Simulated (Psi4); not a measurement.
# wB97X/6-311+G(d,p) run of CHCl3 (chloroform)

What is the vertical singlet–triplet gap of CHCl3 (chloroform) at wB97X/6-311+G**? 

Program for the calculation: Psi4 1.11.

2 further runs of the same task are left out: 2 set aside as unsound or not needed.

**Experimental background.**

From NIST CCCBDB, for the gas: dipole moment 1.01 D.

How close the calculation comes is told below.

## (1) The molecule

The species is CHCl3 (5 atoms), meant as a singlet with charge 0. As SMILES, `ClC(Cl)Cl`. The coordinates come from a PBE0-D4/def2-TZVP relaxation.

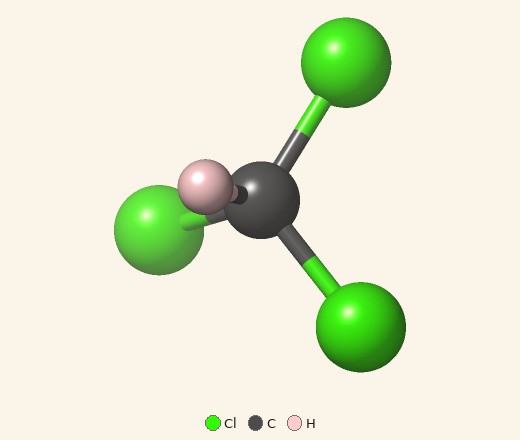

The structure, seen from a chosen angle (chlorine green, carbon dark grey, hydrogen pink).

## (2) Energy and gradient at wB97X/6-311+G(d,p)

job.dat

```
memory 2.2 GB

molecule geom {
  0 1
  Cl
  C 1 1.759017
  Cl 2 1.759099 1 111.15337
  Cl 2 1.759093 1 111.15318 3 124.3709
  H 2 1.084562 1 107.73859 4 117.81473
  units angstrom
  symmetry c1
}

set reference rks
set puream true
set e_convergence 1e-09
set d_convergence 1e-08
set scf_type pk
set dft_radial_points 99
set dft_spherical_points 590

energy_value, wavefunction = gradient("wb97x/6-311+G**", return_wfn=True)
print_variables()
```

Run with:

```bash
psi4 job.dat job.out -n 1
```

job.out:

```text
[...]
  Running in c1 symmetry.
[...]
  Nuclear repulsion =  264.654438416684343
[...]
  Multiplicity = 1
[...]
  Nalpha       = 29
  Nbeta        = 29
[...]
    Number of basis functions: 118
[...]
   @RKS iter   1: -1419.28207989129396    2.41718e-02   2.61259e-03 ADIIS/DIIS
[...]
   @RKS iter  10: -1419.31856884634658   -4.79758e-11   9.20228e-09 DIIS
[...]
    Orbital Energies [Eh]
    ---------------------
    Doubly Occupied:
       1A   -101.548594     2A   -101.548582     3A   -101.548581
       4A    -10.453592     5A     -9.583832     6A     -9.583822
       7A     -9.583793     8A     -7.348444     9A     -7.348431
      10A     -7.348430    11A     -7.336643    12A     -7.336630
      13A     -7.336629    14A     -7.336555    15A     -7.336542
      16A     -7.336541    17A     -1.096669    18A     -0.982435
      19A     -0.982420    20A     -0.783669    21A     -0.636332
      22A     -0.596139    23A     -0.596134    24A     -0.471115
      25A     -0.471111    26A     -0.440076    27A     -0.440069
      28A     -0.435844    29A     -0.420172
[...]
  @RKS Final Energy: -1419.31856884634658
   => Energetics <=
    Nuclear Repulsion Energy =            264.6544384166843429
    One-Electron Energy =               -2484.5924546894029845
    Two-Electron Energy =                 869.4021459521961788
    DFT Exchange-Correlation Energy =     -68.7826985258243013
    Empirical Dispersion Energy =           0.0000000000000000
    VV10 Nonlocal Energy =                  0.0000000000000000
    Total Energy =                      -1419.3185688463465794
[...]
 Multipole Moments:
 ------------------------------------------------------------------------------------
     Multipole            Electronic (a.u.)      Nuclear  (a.u.)        Total (a.u.)
 ------------------------------------------------------------------------------------
 L = 1.  Multiply by 2.5417464519 to convert [e a0] to [Debye]
 Dipole X            :          0.9728648           -1.3838614           -0.4109966
 Dipole Y            :         -0.5132348            0.7300744            0.2168395
 Dipole Z            :         -0.3519345            0.5003798            0.1484452
 Magnitude           :                                                    0.4878254
[...]
  -Total Gradient:
     Atom            X                  Y                   Z
    ------   -----------------  -----------------  -----------------
       1        0.000330695595    -0.000169475301     0.003203520171
       2        0.001741953545    -0.000911671706    -0.000658610572
       3        0.000329421456     0.002907675942    -0.001302248303
       4       -0.002215476540    -0.001915382193    -0.001305750205
       5       -0.000188302911     0.000099185705     0.000077202294
[...]
```

Run time: 26 s. Hardware: 1 thread of AMD EPYC 9R45 (Zen 5), shared host; peak memory 0.86 GiB.

## (3) The triplet, same level

job.dat

```
memory 2200 MB

molecule system {
  0 3
  Cl    -0.671480     0.393200     1.545220
  C      0.050100     0.086910    -0.029470
  Cl     1.233860    -1.211460     0.056410
  Cl    -1.182490    -0.256800    -1.236530
  H      0.570000     0.988150    -0.335650
  symmetry c1
  no_reorient
  no_com
}

set globals {
  reference            uks
  puream               true
  e_convergence        1e-09
  d_convergence        1e-08
  scf_type             pk
  dft_radial_points    99
  dft_spherical_points 590
  maxiter              100
}

energy_value, wavefunction = gradient('wb97x/6-311+G**', return_wfn=True)
oeprop(wavefunction, 'MULLIKEN_CHARGES', 'LOWDIN_CHARGES', 'WIBERG_LOWDIN_INDICES', title='WB97X')
print_variables()
```

Run with:

```bash
psi4 -i job.dat -o job.out -n 1
```

job.out:

```text
[...]
  Running in c1 symmetry.
[...]
  Nuclear repulsion =  264.654464523761646
[...]
  Multiplicity = 3
[...]
  Nalpha       = 30
  Nbeta        = 28
[...]
    Number of basis functions: 118
[...]
   @UKS iter   1: -1419.04197330492025    2.64279e-01   2.22533e-03 DIIS/ADIIS
[...]
   @UKS iter  17: -1419.06961748330150    1.75532e-10   8.67912e-09 DIIS
[...]
   @S^2 Observed:                2.010055078E+00
[...]
  @UKS Final Energy: -1419.06961748330150
   => Energetics <=
    Nuclear Repulsion Energy =            264.6544645237616464
    One-Electron Energy =               -2483.7575548536260612
    Two-Electron Energy =                 868.8067922399103509
    DFT Exchange-Correlation Energy =     -68.7733193933476770
    Empirical Dispersion Energy =           0.0000000000000000
    VV10 Nonlocal Energy =                  0.0000000000000000
    Total Energy =                      -1419.0696174833014993
[...]
 Multipole Moments:
 ------------------------------------------------------------------------------------
     Multipole            Electronic (a.u.)      Nuclear  (a.u.)        Total (a.u.)
 ------------------------------------------------------------------------------------
 L = 1.  Multiply by 2.5417464519 to convert [e a0] to [Debye]
 Dipole X            :         18.4793347          -18.2760516            0.2032832
 Dipole Y            :         32.0369414          -31.6839230            0.3530184
 Dipole Z            :        -10.8798881           10.7605352           -0.1193529
 Magnitude           :                                                    0.4244893
[...]
  -Total Gradient:
     Atom            X                  Y                   Z
    ------   -----------------  -----------------  -----------------
       1        0.024427290535    -0.014147106208    -0.056103728578
       2       -0.019195507009    -0.033126672921     0.011393471163
       3       -0.044621047434     0.043976950190    -0.002093358904
       4        0.042894826770     0.009399559401     0.044738874056
       5       -0.003496475974    -0.006070333630     0.002052750025
[...]
  Mulliken Charges: (a.u.)
   Center  Symbol    Alpha    Beta     Spin     Total
       1    CL     8.83817  8.12476  0.71341  0.03707
       2     C     3.13422  3.27038 -0.13615 -0.40460
       3    CL     8.83771  8.12539  0.71231  0.03690
       4    CL     8.83772  8.12536  0.71237  0.03692
       5     H     0.35218  0.35411 -0.00193  0.29371
   Total alpha = 30.00000, Total beta = 28.00000, Total charge =  0.00000
  Lowdin Charges: (a.u.)
   Center  Symbol    Alpha    Beta     Spin     Total
       1    CL     8.63950  8.11396  0.52554  0.24654
[...]
```

Run time: 44 s. Hardware: 1 thread of AMD EPYC 9R45 (Zen 5), shared host; peak memory 0.86 GiB.

## (4) What came out

Level: wB97X/6-311+G**.

| quantity | value |
| --- | --- |
| singlet: total energy | -1419.31857 Eh |
| singlet: dipole moment | 1.24 D |
| singlet: HOMO energy | -11.43 eV |
| singlet: LUMO energy | 1.18 eV |
| singlet: HOMO–LUMO gap | 12.62 eV |
| singlet: largest force on an atom | 0.166 eV/Å |
| triplet: total energy | -1419.06962 Eh |
| triplet: dipole moment | 1.08 D |
| triplet: HOMO energy (highest over α and β) | -4.92 eV |
| triplet: ⟨S²⟩ | 2.010 |
| triplet: largest force on an atom | 3.230 eV/Å |
| vertical energy of the triplet above the singlet | 6.774 eV |

**Reading.** At this shape the triplet lies 6.77 eV (156 kcal/mol) above the singlet. At wB97X/6-311+G**: The measured dipole moment is 1.01 D (NIST CCCBDB); the computed value is 0.23 D (23 %) too high.
